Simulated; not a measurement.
## Run report: Al9C, geometry relaxation (part 1 of 2)

System: Al9C (slab, 10 atoms in the cell).
Method: DFT PBE, scalar-relativistic, plane waves, PAW, PAW set soft_1, no spin polarisation.

The structure derives from a Materials Project entry. The input holds or restrains some coordinates. Forces given for the steps count only the free coordinates.

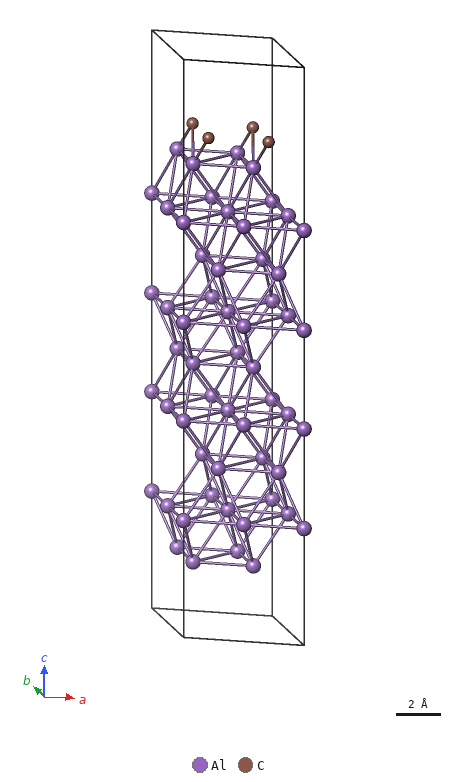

The structure as given in the input (ball-and-stick view of the 2 × 2 repeat of the cell, with the vacuum cut short, seen slightly off an axis). An atom can appear more than once, as a periodic image.

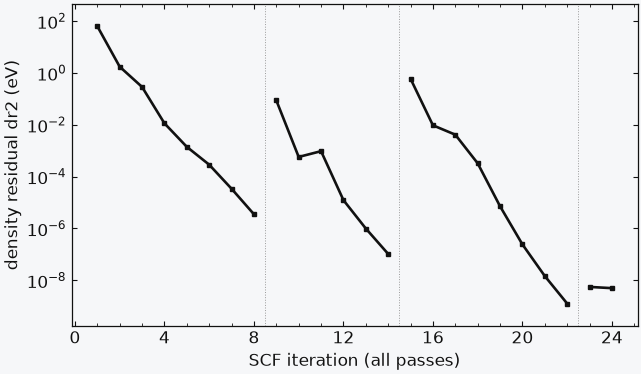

Convergence of the self-consistent field: density residual dr2 against the SCF iteration. The dotted lines part the SCF passes of the relaxation: geometry steps, rejected trials and re-solves on a re-selected basis. The passes take 8, 6, 8 and 2 iterations.

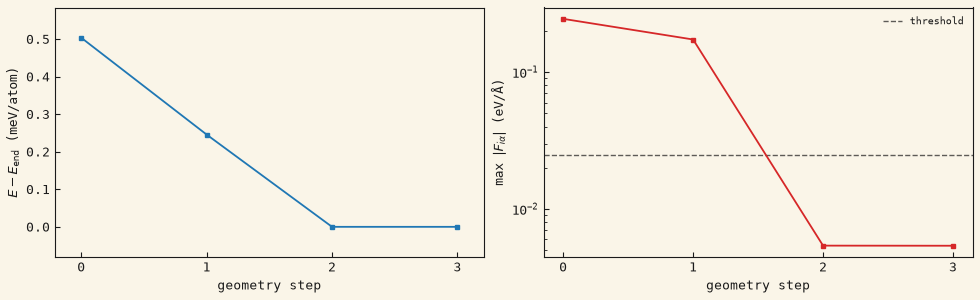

Progress of the restrained relaxation, step by step (the first geometry is step 0 here and step 1 in the log).

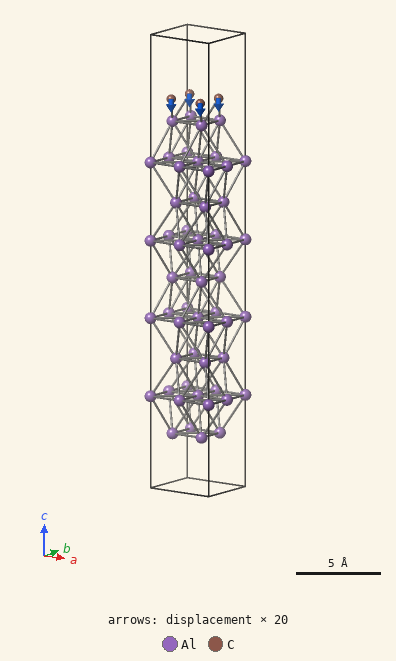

The starting structure with the displacements as blue arrows, magnified 20 times (ball-and-stick view of the 2 × 2 repeat of the cell, with the vacuum cut short, seen slightly off an axis). C10 moves most: 0.041 Å. Al stays in place. The cell stays as it was. Among the contacts that change: Al9–C10 1.935 → 1.903 Å. The energy falls by 0.5 meV per atom in 3 geometry steps. Largest force component: 0.25 eV/Å at the start, 0.0054 eV/Å at the end. (Atoms are counted from 1 in the order of the input.)

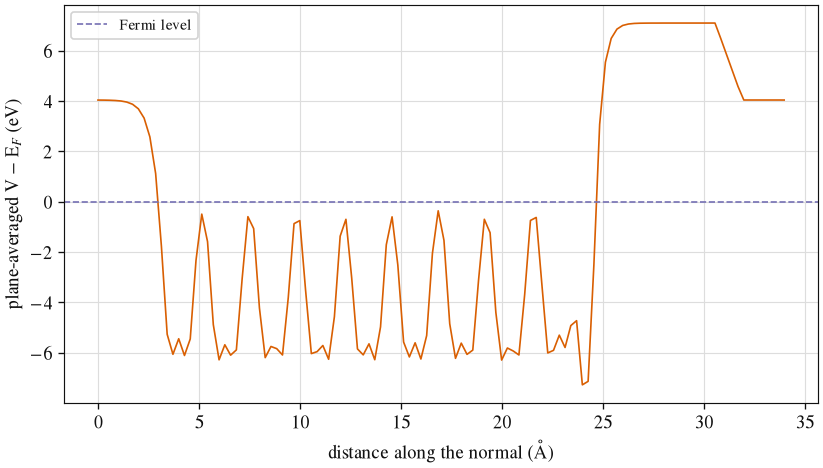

Plane average of the electrostatic potential energy of an electron across the cell, from the Fermi level. The vacuum level lies 7.10 eV above the Fermi level on the upper side and 4.05 eV on the lower.

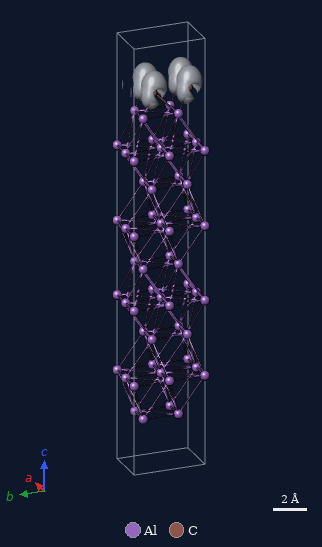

Isosurface of the ELF at 0.8 (grey), seen at an oblique angle. Only the valence region is drawn (cores and ρ < 0.01 e/Å³ removed). Sticks mark near contacts. Along the contacts the grid gives the following. Al–C (1.90 Å): the ELF is about 0.85 at the midpoint. Al–Al (2.85 Å): the ELF peaks at about 0.65 between the atoms. In a PAW calculation such maps are meaningful between the atoms, not at the nuclei.

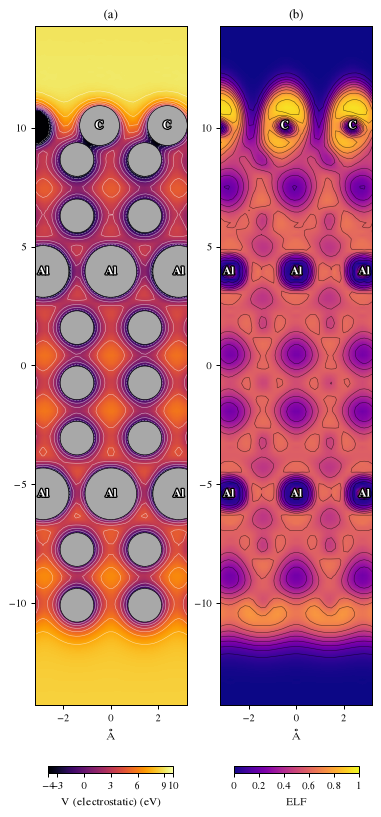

(a) electrostatic potential energy of an electron; (b) electron localisation function on the (010) plane of the calculation cell, a cut from vacuum to vacuum. Grey discs, where drawn, cover atomic cores. Atoms in the plane: Al and C. Al–Al (2.85 Å): the ELF peaks at about 0.65 between the atoms.

These pictures come from the run below.

Input file
```yaml
crystal:
  lattice:
    - [2.8535431553, 0.0, 0.0]
    - [-1.4267715776, 2.4712408633, 0.0]
    - [0.0, 0.0, 34.2605581613]
  atoms:
    - { symbol: Al, position: [0.3333333333, 0.6666666667, 0.1167523302] }
    - { symbol: Al, position: [0.0, 0.0, 0.1852090271] }
    - { symbol: Al, position: [0.6666666667, 0.3333333333, 0.2536657239] }
    - { symbol: Al, position: [0.0, 0.0, 0.3221224208] }
    - { symbol: Al, position: [0.3333333333, 0.6666666667, 0.3899858396] }
    - { symbol: Al, position: [0.0, 0.0, 0.457816855] }
    - { symbol: Al, position: [0.6666666667, 0.3333333333, 0.5268325041] }
    - { symbol: Al, position: [0.0, 0.0, 0.595090174] }
    - { symbol: Al, position: [0.3333333333, 0.6666666667, 0.6643370506] }
    - { symbol: C, position: [0.5, 1.3333333333, 0.70722979] }
basis:
  ecutwfc: 420
kpoints:
  mp_grid: { grid: [9, 9, 1] }
hamiltonian:
  xc: pbe
  pseudopotentials: { kind: paw, paw: { folder: soft_1 } }
scf:
  occupations: { method: gaussian, width: 0.1 }
output:
  forces: true
  eigenvalues: true
  write_density: true
  write_potential: true
  elf: true
  volumetric_format: npy
relax:
  adjacent_minimum: "off"
  f_tol: 0.025
  max_steps: 16
  constraints: [{ sites: [0, 1, 2, 3, 4, 5, 6, 7, 8] }, { sites: [9], fix: xy }]
efield:
  axis: 3
  dipole_correction: true
  ramp_width: 0.04
```

Command:
```bash
dft run input.yaml --threads 1 --pin off --max-ram 3072MiB --backend cpu --events-out ev --progress --plain --runs-dir out
```

The program's output
```
Engine: dft, aarch64-unknown-linux-gnu
Pseudopotentials: kind: paw
Pseudopotential: Al, paw, valence charge 3, recommended cutoff 420 eV (normal), [file]
Pseudopotential: C, paw, valence charge 4, recommended cutoff 420 eV (normal), [file]
Functional definition: PBE
  parameter kappa = 0.804
  parameter beta = 0.06672455060314922
  exchange = pbe_x(kappa = kappa, mu = beta*pi^2/3)
  correlation = pbe_c(beta = beta)
Crystal: 10 atoms, lattice volume = 241.598 Å³
Basis set: ecut = 420 eV, 4735 PW (Γ), exchange–correlation on 40×40×480 points (8 copies of the dense FFT grid, shifted against one another)
Bands: 26, of which v1, the nominal top of the filled ones, is band 16 counted from 1 (15 counted from 0)
Symmetry: 1 space group operations
Space group: P1 (ITA 1), of the structure as read, at distance tolerance 6.2e-5 Å
k-points: 41 of 81 (time reversal used)
Non-local potential: Al, projectors of the file, l = 0: 2, l = 1: 2, l = 2: 1
Non-local potential: C, projectors of the file, l = 0: 2, l = 1: 2, l = 2: 1
PAW form: soft (Blöchl's): semilocal exchange-correlation on the pseudo side does not see the compensation charge
PAW one-centre angular grid: Al, 110 points (default); XC on 64 Gauss nodes
PAW one-centre angular grid: C, 110 points (default); XC on 64 Gauss nodes
Initial density: superposition of atomic densities (neutral atoms: chi_scale 0, normalization atom)
Initial wavefunctions: pseudopotential atomic-orbital guess
Functional: x = pbe(κ = 0.804, μ = 0.2195149727645171), c = pbe(β = 0.06672455060314922)
SCF iter   1: F=—  HF=-5085.052369 eV  |F-HF|=—  |Δ(HF+E_count)|=         —  Δρ=3.89e-2  dr2=6.34e1  ethr=3.10e-3  p=0.000 e·Å  D=9.23e-8 V/Å  ΔV_dip=-0.00 eV  dr2_dipole=9.05e1  V_vac-E_F(+/−)=7.16/7.16 eV  ⟨swp⟩=9.4  Hψ=7294  notcnv=0  defer=1
efield: sawtooth ramp at fractional position 0.8920 (placed from the atoms, in the widest stretch of the axis that holds none; the zero of the levels goes with the place), width 0.0400; the density the first Hamiltonian is built on has a dipole p = 0.000 e·Å; the dipole correction subtracts the counter field D = 9.23e-8 V/Å, which shifts the + side's vacuum level by -0.00 eV against the − side's; the planar-averaged density in the ramp window peaks in size at 2.0e-7 e/Å³
preconditioner: auto → LDOS  [metal: Δε(μ)=0.019 eV  Ē_g=7.315 eV  σ=0.100 eV  W_gap=0.10  n_scr=20 (ndim 8)  ℏωp=13.3 eV  f_vac=0.284  D(μ)=4.55/eV (n_scr^D=20)  β→1.0]
SCF iter   2: F=—  HF=-5083.682472 eV  |F-HF|=—  |Δ(HF+E_count)|=    1.37e0  Δρ=1.13e-2  dr2=1.74e0  ethr=3.10e-3  p=-0.136 e·Å  D=-1.02e-1 V/Å  ΔV_dip=3.48 eV  dr2_dipole=2.26e0  V_vac-E_F(+/−)=7.43/3.95 eV  ⟨swp⟩=3.1  Hψ=2385  notcnv=0  defer=164
SCF iter   3: F=—  HF=-5083.623222 eV  |F-HF|=—  |Δ(HF+E_count)|=   5.93e-2  Δρ=3.44e-3  dr2=2.88e-1  ethr=3.10e-3  p=-0.110 e·Å  D=-8.22e-2 V/Å  ΔV_dip=2.82 eV  dr2_dipole=2.89e-1  V_vac-E_F(+/−)=7.15/4.33 eV  ⟨swp⟩=2.3  Hψ=1732  notcnv=0  defer=166
SCF iter   4: F=—  HF=-5083.615209 eV  |F-HF|=—  |Δ(HF+E_count)|=   8.01e-3  Δρ=7.12e-4  dr2=1.14e-2  ethr=9.30e-4  p=-0.116 e·Å  D=-8.72e-2 V/Å  ΔV_dip=2.99 eV  dr2_dipole=2.72e-3  V_vac-E_F(+/−)=7.12/4.13 eV  ⟨swp⟩=1.3  Hψ=1008  notcnv=0  defer=165
SCF iter   5: F=—  HF=-5083.613969 eV  |F-HF|=—  |Δ(HF+E_count)|=   1.24e-3  Δρ=2.81e-4  dr2=1.41e-3  ethr=3.67e-5  p=-0.118 e·Å  D=-8.87e-2 V/Å  ΔV_dip=3.04 eV  dr2_dipole=2.74e-4  V_vac-E_F(+/−)=7.12/4.08 eV  ⟨swp⟩=2.0  Hψ=1731  notcnv=0  defer=165
SCF iter   6: F=—  HF=-5083.613966 eV  |F-HF|=—  |Δ(HF+E_count)|=   3.00e-6  Δρ=8.69e-5  dr2=2.89e-4  ethr=4.56e-6  p=-0.118 e·Å  D=-8.85e-2 V/Å  ΔV_dip=3.03 eV  dr2_dipole=1.32e-4  V_vac-E_F(+/−)=7.09/4.06 eV  ⟨swp⟩=1.3  Hψ=1063  notcnv=0  defer=165
SCF iter   7: F=—  HF=-5083.613981 eV  |F-HF|=—  |Δ(HF+E_count)|=   1.48e-5  Δρ=3.15e-5  dr2=3.41e-5  ethr=9.31e-7  p=-0.118 e·Å  D=-8.86e-2 V/Å  ΔV_dip=3.04 eV  dr2_dipole=8.77e-6  V_vac-E_F(+/−)=7.09/4.05 eV  ⟨swp⟩=2.3  Hψ=1263  notcnv=0  defer=165
SCF iter   8: F=-5083.613973 eV  HF=-5083.613981 eV  |F-HF|=7.72e-6  |Δ(HF+E_count)|=   9.91e-8  Δρ=9.10e-6  dr2=3.54e-6  ethr=5.04e-8  p=-0.118 e·Å  D=-8.86e-2 V/Å  ΔV_dip=3.04 eV  dr2_dipole=4.51e-6  V_vac-E_F(+/−)=7.09/4.05 eV  ⟨swp⟩=27.5  Hψ=12186  notcnv=0
SCF 1 converged in 8 iterations: F = -5083.613973 eV  dr2 = 3.54e-6
  Residual-converged pass: ⟨swp⟩=1.0  Hψ=1230  notcnv=0  max |occ|·‖R‖ = 7.0e-9 eV (tolerance 1.0e-8 eV)  dr2=3.54e-6  dr2_onsite=5.16e-9  max |Δocc| = 1.5e-10
  greatest PAW one-centre occupation: 0.745 electrons in one spin orbital (limit 2), on the C atom at site 9 (counted from 0), in its partial waves of l = 0
relax step   1: F+E_penalty+E_count = -5083.61397334 eV  Δ(F+E_penalty+E_count) = +0.000e0 eV  max|allowed force component| = 2.454e-1 eV/Å  Δτ_max = 0.0000 Å  (8 SCF iters, dr2 threshold 1.56e-5 eV, accepted)
Initial density: handed on by an earlier stage of this run
Initial wavefunctions: those handed on with the density
iter 1 solved again at ethr=2.81e-4 eV; its pass at ethr=3.10e-3 eV (dr2=8.72e-2 eV) is discarded
SCF iter   1: F=—  HF=-5083.617484 eV  |F-HF|=—  |Δ(HF+E_count)|=         —  Δρ=1.25e-3  dr2=8.75e-2  ethr=2.81e-4  p=-0.118 e·Å  D=-8.86e-2 V/Å  ΔV_dip=3.04 eV  dr2_dipole=8.80e-2  V_vac-E_F(+/−)=7.09/4.06 eV  ⟨swp⟩=1.0  Hψ=3117  notcnv=0  defer=17
efield: sawtooth ramp at fractional position 0.8920 (handed on by an earlier solve), width 0.0400; the density the first Hamiltonian is built on has a dipole p = -0.118 e·Å; the dipole correction subtracts the counter field D = -8.86e-2 V/Å, which shifts the + side's vacuum level by +3.04 eV against the − side's; the planar-averaged density in the ramp window peaks in size at 2.5e-6 e/Å³
preconditioner: auto → LDOS  [metal: Δε(μ)=0.005 eV  Ē_g=7.132 eV  σ=0.100 eV  W_gap=0.03  n_scr=20 (ndim 8)  ℏωp=13.3 eV  f_vac=0.294  D(μ)=6.52/eV (n_scr^D=24)  β→1.0]
SCF iter   2: F=—  HF=-5083.616619 eV  |F-HF|=—  |Δ(HF+E_count)|=   8.65e-4  Δρ=3.69e-4  dr2=5.75e-4  ethr=2.81e-4  p=-0.119 e·Å  D=-8.89e-2 V/Å  ΔV_dip=3.04 eV  dr2_dipole=8.39e-5  V_vac-E_F(+/−)=7.10/4.05 eV  ⟨swp⟩=1.0  Hψ=902  notcnv=0  defer=17
SCF iter   3: F=—  HF=-5083.616583 eV  |F-HF|=—  |Δ(HF+E_count)|=   3.58e-5  Δρ=2.14e-4  dr2=9.61e-4  ethr=1.85e-6  p=-0.119 e·Å  D=-8.91e-2 V/Å  ΔV_dip=3.05 eV  dr2_dipole=6.69e-4  V_vac-E_F(+/−)=7.10/4.05 eV  ⟨swp⟩=2.7  Hψ=1717  notcnv=0  defer=17
SCF iter   4: F=—  HF=-5083.616550 eV  |F-HF|=—  |Δ(HF+E_count)|=   3.29e-5  Δρ=2.87e-5  dr2=1.24e-5  ethr=1.85e-6  p=-0.119 e·Å  D=-8.89e-2 V/Å  ΔV_dip=3.05 eV  dr2_dipole=1.88e-6  V_vac-E_F(+/−)=7.10/4.05 eV  ⟨swp⟩=1.0  Hψ=900  notcnv=0  defer=17
iter 5 did not close the SCF: its close was put off until two iterations running show no level that it waits for move by more than its bar (scf_convergence_deferred on its scf_iter line)
SCF iter   5: F=-5083.616552 eV  HF=-5083.616552 eV  |F-HF|=7.06e-7  |Δ(HF+E_count)|=   2.63e-6  Δρ=1.32e-5  dr2=9.98e-7  ethr=1.21e-8  p=-0.119 e·Å  D=-8.88e-2 V/Å  ΔV_dip=3.04 eV  dr2_dipole=6.86e-8  V_vac-E_F(+/−)=7.09/4.05 eV  ⟨swp⟩=19.9  Hψ=11228  notcnv=0
SCF iter   6: F=-5083.616552 eV  HF=-5083.616552 eV  |F-HF|=5.74e-8  |Δ(HF+E_count)|=   1.85e-8  Δρ=3.91e-6  dr2=1.04e-7  ethr=3.22e-9  p=-0.119 e·Å  D=-8.88e-2 V/Å  ΔV_dip=3.04 eV  dr2_dipole=8.96e-9  V_vac-E_F(+/−)=7.09/4.05 eV  ⟨swp⟩=10.7  Hψ=8535  notcnv=0
SCF 2 converged in 6 iterations: F = -5083.616552 eV  dr2 = 1.04e-7
```

Run time: the PBE relaxation behind this (10 atoms in its input) took 2.3 min on one thread of Arm Neoverse V1, with a peak memory of 0.53 GiB. The host was shared, and the program was a development build.
